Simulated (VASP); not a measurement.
# FeSb: structure and properties in VASP

Wanted: the relaxed cell of FeSb and its properties. The steps: full relaxation (PBEsol + U), second relaxation, density, ELF and potential (PBEsol + U), band structure (PBEsol + U), total and projected DOS (PBEsol + U), zone-centre phonons (PBEsol + U) and field gradients at the nuclei (PBEsol + U). The start is a cell from a database of measured crystal structures.

Program: VASP 6.6.1. Level of theory: PBEsol, DFT+U (Fe d 5 eV), spin-polarised from a ferromagnetic start; plane waves and PAW (Fe, Sb). Results are calculated unless marked as measured.

The database entry behind the starting cell differs from later determinations by our own check (0.1 to 0.3 % short, probably kX units), so it need not match the best structure at ambient conditions.

### Step 1. The starting structure

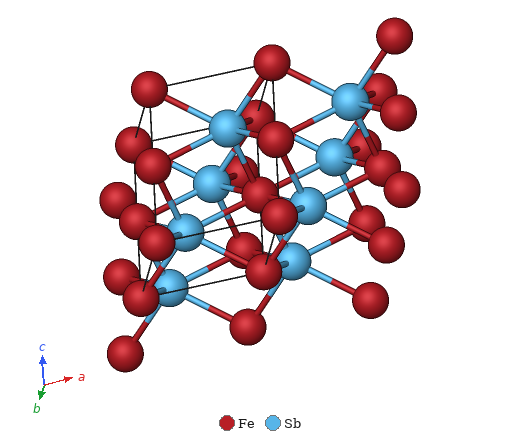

The starting structure, seen from a free direction (iron red, antimony blue). 2×2×1 cells are drawn. Bonds to atoms that aren't drawn are left out. Some periodic images of atoms are drawn too.

Structure file:

```cif
data_structure
_symmetry_space_group_name_H-M 'P6_3/mmc'
_symmetry_Int_Tables_number 194
_cell_length_a 4.0600
_cell_length_b 4.0600
_cell_length_c 5.1300
_cell_angle_alpha 90.000
_cell_angle_beta 90.000
_cell_angle_gamma 120.000
_cell_volume 73.23
loop_
_atom_site_label
_atom_site_type_symbol
_atom_site_symmetry_multiplicity
_atom_site_Wyckoff_symbol
_atom_site_fract_x
_atom_site_fract_y
_atom_site_fract_z
_atom_site_occupancy
Fe1 Fe 2 a 0.00000 0.00000 0.00000 1
Sb1 Sb 2 c 0.33333 0.66667 0.25000 1
```

### Step 2. Full relaxation (PBEsol + U)

Properties are meant for the cell that this level of theory prefers, so cell and atoms are relaxed first (ISIF = 3) until forces and stress are small; EDIFFG sets the threshold. PBEsol restores the gradient expansion of exchange and is tuned for the cells of solids. A Hubbard U penalises fractional filling of the localised shell, which semilocal functionals favour.

Input file INCAR:

```
SYSTEM = FeSb
PREC = Accurate
ENCUT = 400
EDIFF = 1E-06
NELM = 100
ISMEAR = 0
SIGMA = 0.05
LREAL = .FALSE.
ALGO = Normal
GGA = PS
NBANDS = 21
ISPIN = 2
MAGMOM = 3 3 0 0
LDAU = .TRUE.
LDAUTYPE = 2
LDAUL = 2 -1
LDAUU = 5 0
LDAUJ = 0 0
LDAUPRINT = 1
LASPH = .TRUE.
LMAXMIX = 4
LORBIT = 11
LWAVE = .FALSE.
LCHARG = .FALSE.
KPAR = 4
IBRION = 2
NSW = 60
ISIF = 3
EDIFFG = -0.01
```

Input file POSCAR:

```
FeSb
1.0
    4.0600000000      0.0000000000      0.0000000000
   -2.0300000000      3.5160631394      0.0000000000
    0.0000000000      0.0000000000      5.1300000000
Fe Sb
2 2
Direct
    0.0000000000      0.0000000000      0.0000000000
    0.0000000000      0.0000000000      0.5000000000
    0.3333333333      0.6666666667      0.2500000000
    0.6666666667      0.3333333333      0.7500000000
```

Input file KPOINTS:

```
Automatic mesh
0
Gamma
8 8 5
0 0 0
```

Potentials, in the order of the species: Fe and Sb (PBE family, release 64).

The run is started by

```sh
$ mpirun -np 4 vasp_std
```

The program printed:

```text
[banner, memory and clock lines left out]
running    4 mpi-ranks, on    1 nodes
 distrk:  each k-point on    1 cores,    4 groups
 distr:  one band on    1 cores,    1 groups

 POSCAR found type information on POSCAR FeSb
 POSCAR found :  2 types and       4 ions
|                                                                             |
|               ----> ADVICE to this user running VASP <----                  |
|                                                                             |
|     You enforced a specific xc type in the INCAR file but a different       |
|     [... a line on the potential file left out ...]
|     I HOPE YOU KNOW WHAT YOU ARE DOING!                                     |
|                                                                             |

 LDA part: xc-table for (Slater+PW92), standard interpolation
 POSCAR, INCAR and KPOINTS ok, starting setup
 FFT: planning ... GRIDC
 FFT: planning ... GRID_SOFT
 FFT: planning ... GRID
 WAVECAR not read
 entering main loop
       N       E                     dE             d eps       ncg     rms          rms(c)
DAV:   1     0.145128624576E+03    0.14513E+03   -0.89240E+03  2520   0.982E+02
DAV:   2    -0.120840101158E+02   -0.15721E+03   -0.15015E+03  2545   0.245E+02
DAV:   3    -0.202017202955E+02   -0.81177E+01   -0.77697E+01  3055   0.696E+01
DAV:   4    -0.203977683805E+02   -0.19605E+00   -0.19551E+00  2985   0.106E+01
DAV:   5    -0.204033420067E+02   -0.55736E-02   -0.55730E-02  3186   0.186E+00    0.186E+01
DAV:   6    -0.207566617939E+02   -0.35332E+00   -0.29662E+01  2973   0.100E+02    0.195E+01
DAV:   7    -0.190152238267E+02    0.17414E+01   -0.91479E+00  2890   0.573E+01    0.715E+00
DAV:   8    -0.192783269682E+02   -0.26310E+00   -0.85014E-01  3425   0.615E+00    0.433E+00
DAV:   9    -0.194198896909E+02   -0.14156E+00   -0.68827E-01  3547   0.847E+00    0.175E+00
DAV:  10    -0.194849347105E+02   -0.65045E-01   -0.94264E-02  3230   0.236E+00    0.103E+00
DAV:  11    -0.195511650206E+02   -0.66230E-01   -0.13980E-01  3270   0.294E+00    0.825E-01
DAV:  12    -0.195625759571E+02   -0.11411E-01   -0.21990E-02  3451   0.155E+00    0.511E-01
DAV:  13    -0.195712760280E+02   -0.87001E-02   -0.23132E-02  3346   0.162E+00    0.225E-01
DAV:  14    -0.195725613290E+02   -0.12853E-02   -0.36846E-03  3258   0.557E-01    0.107E-01
DAV:  15    -0.195727387343E+02   -0.17741E-03   -0.32461E-04  3303   0.207E-01    0.543E-02
DAV:  16    -0.195728107800E+02   -0.72046E-04   -0.12699E-04  3464   0.110E-01    0.288E-02
DAV:  17    -0.195728262707E+02   -0.15491E-04   -0.29341E-05  3598   0.539E-02    0.119E-02
DAV:  18    -0.195728294289E+02   -0.31582E-05   -0.79730E-06  3262   0.349E-02    0.463E-03
DAV:  19    -0.195728301068E+02   -0.67786E-06   -0.12414E-06  1521   0.142E-02
   1 F= -.19572830E+02 E0= -.19572090E+02  d E =-.195728E+02  mag=     6.1432
 curvature:   0.00 expect dE= 0.000E+00 dE for cont linesearch  0.000E+00
 trial: gam= 0.00000 g(F)=  0.337E-47 g(S)=  0.126E+01 ort = 0.000E+00 (trialstep = 0.100E+01)
 search vector abs. value=  0.126E+01
 bond charge predicted
       N       E                     dE             d eps       ncg     rms          rms(c)
DAV:   1    -0.293746896146E+02   -0.98019E+01   -0.15135E+02  2705   0.186E+02    0.347E+01
DAV:   2    -0.336135608425E+02   -0.42389E+01   -0.22788E+02  3189   0.207E+02    0.349E+01
DAV:   3    -0.181580270650E+02    0.15456E+02   -0.65780E+01  3413   0.957E+01    0.146E+01
DAV:   4    -0.182927316174E+02   -0.13470E+00   -0.27334E+00  3053   0.184E+01    0.116E+01
DAV:   5    -0.189081691659E+02   -0.61544E+00   -0.14215E+00  3841   0.122E+01    0.768E+00
DAV:   6    -0.195372304166E+02   -0.62906E+00   -0.14618E+00  3835   0.117E+01    0.498E+00
DAV:   7    -0.195442312207E+02   -0.70008E-02   -0.86921E-02  2669   0.239E+00    0.500E+00
DAV:   8    -0.195350855028E+02    0.91457E-02   -0.11867E-03  3754   0.351E-01    0.507E+00
DAV:   9    -0.195518417044E+02   -0.16756E-01   -0.86872E-02  3270   0.343E+00    0.620E+00
DAV:  10    -0.193770487757E+02    0.17479E+00   -0.10656E-01  3506   0.286E+00    0.965E+00
DAV:  11    -0.193854644695E+02   -0.84157E-02   -0.42907E-01  3522   0.763E+00    0.146E+01
DAV:  12    -0.195402603215E+02   -0.15480E+00   -0.12059E-01  3422   0.367E+00    0.136E+01
DAV:  13    -0.196412189921E+02   -0.10096E+00   -0.49144E-02  3862   0.260E+00    0.128E+01
DAV:  14    -0.198081714828E+02   -0.16695E+00   -0.24021E-01  3804   0.688E+00    0.940E+00
DAV:  15    -0.198064638314E+02    0.17077E-02   -0.49094E-02  3297   0.294E+00    0.775E+00
DAV:  16    -0.198056212859E+02    0.84255E-03   -0.35623E-03  3264   0.816E-01    0.861E+00
DAV:  17    -0.198293963963E+02   -0.23775E-01   -0.44840E-02  3471   0.232E+00    0.509E+00
DAV:  18    -0.198463889817E+02   -0.16993E-01   -0.53391E-02  3520   0.243E+00    0.164E+00
DAV:  19    -0.198451359708E+02    0.12530E-02   -0.53026E-03  3278   0.938E-01    0.223E+00
DAV:  20    -0.198452524133E+02   -0.11644E-03   -0.47937E-04  3719   0.219E-01    0.218E+00
DAV:  21    -0.198507634082E+02   -0.55110E-02   -0.38378E-03  3539   0.932E-01    0.114E+00
DAV:  22    -0.198521489026E+02   -0.13855E-02   -0.20378E-03  3599   0.408E-01    0.476E-01
DAV:  23    -0.198525298351E+02   -0.38093E-03   -0.46559E-04  3456   0.194E-01    0.113E-01
DAV:  24    -0.198526286886E+02   -0.98853E-04   -0.18068E-04  3648   0.169E-01    0.108E-01
DAV:  25    -0.198526361153E+02   -0.74267E-05   -0.60642E-05  3252   0.944E-02    0.576E-02
DAV:  26    -0.198526377773E+02   -0.16620E-05   -0.46165E-06  2515   0.204E-02    0.249E-02
DAV:  27    -0.198526378644E+02   -0.87124E-07   -0.67494E-07  1466   0.679E-03
   2 F= -.19852638E+02 E0= -.19850663E+02  d E =-.279808E+00  mag=     6.3894
[... from here on, the cycles between the ionic steps are left out ...]
   3 F= -.19944698E+02 E0= -.19943968E+02  d E =-.371868E+00  mag=     6.2995
   4 F= -.19944636E+02 E0= -.19943897E+02  d E =-.371806E+00  mag=     6.3013
   5 F= -.19945387E+02 E0= -.19944626E+02  d E =-.751262E-03  mag=     6.3023
   6 F= -.19945737E+02 E0= -.19944914E+02  d E =-.110155E-02  mag=     6.3031
   7 F= -.19945532E+02 E0= -.19944523E+02  d E =-.896045E-03  mag=     6.3041
   8 F= -.19945798E+02 E0= -.19944921E+02  d E =-.116177E-02  mag=     6.3035
   9 F= -.19945798E+02 E0= -.19944915E+02  d E =-.116181E-02  mag=     6.3035
  10 F= -.19945818E+02 E0= -.19944948E+02  d E =-.206950E-04  mag=     6.3020
 trial-energy change:   -0.000021  1 .order   -0.000025   -0.000198    0.000147
 step:   0.6804(harm=  0.7058)  dis= 0.00000  next Energy=   -19.945852 (dE=-0.539E-04)
 bond charge predicted
       N       E                     dE             d eps       ncg     rms          rms(c)
DAV:   1    -0.199461487131E+02   -0.32982E-03   -0.57812E-03  2787   0.112E+00    0.154E-01
DAV:   2    -0.199459225816E+02    0.22613E-03   -0.20655E-03  2999   0.878E-01    0.165E-01
DAV:   3    -0.199458684018E+02    0.54180E-04   -0.20142E-04  3033   0.313E-01    0.344E-02
DAV:   4    -0.199458558057E+02    0.12596E-04   -0.55695E-05  3532   0.992E-02    0.174E-02
DAV:   5    -0.199458503125E+02    0.54932E-05   -0.14300E-05  2820   0.284E-02    0.673E-03
DAV:   6    -0.199458499749E+02    0.33761E-06   -0.68501E-07  1343   0.127E-02
  11 F= -.19945850E+02 E0= -.19944975E+02  d E =-.523257E-04  mag=     6.3027
 curvature:  -0.35 expect dE=-0.427E-06 dE for cont linesearch -0.140E-07
 trial: gam= 0.02659 g(F)=  0.164E-47 g(S)=  0.121E-05 ort =-0.253E-05 (trialstep = 0.112E+01)
 search vector abs. value=  0.119E-05
 reached required accuracy - stopping structural energy minimisation
```

Run time: 9.1 min. Hardware: 4 MPI ranks of AMD EPYC 7R43, shared host; peak memory 0.73 GiB.

The logs omit lines about the potential files and the build; timing stands in the text.

(Continued in part 2 of 8.)

[Lines on the potential files, build, host, timing and source positions are cut from VASP's logs without a mark.]

[Logs are printed without paths, hosts, clocks, repeated set-up lines and the standing remarks that a program may print on its own settings, such as how far it seeks lower states.]

[Hosts, paths, dates, database ids (printed as entryN), source tags and the programs' standing remarks are cut or masked in the printed files.]

[A measured line is paired with the nearest computed mode of its activity, which favours agreement.]

[In band tables of VASP the shares of atoms and orbitals are scaled to a sum of 1 inside the atoms' spheres.]
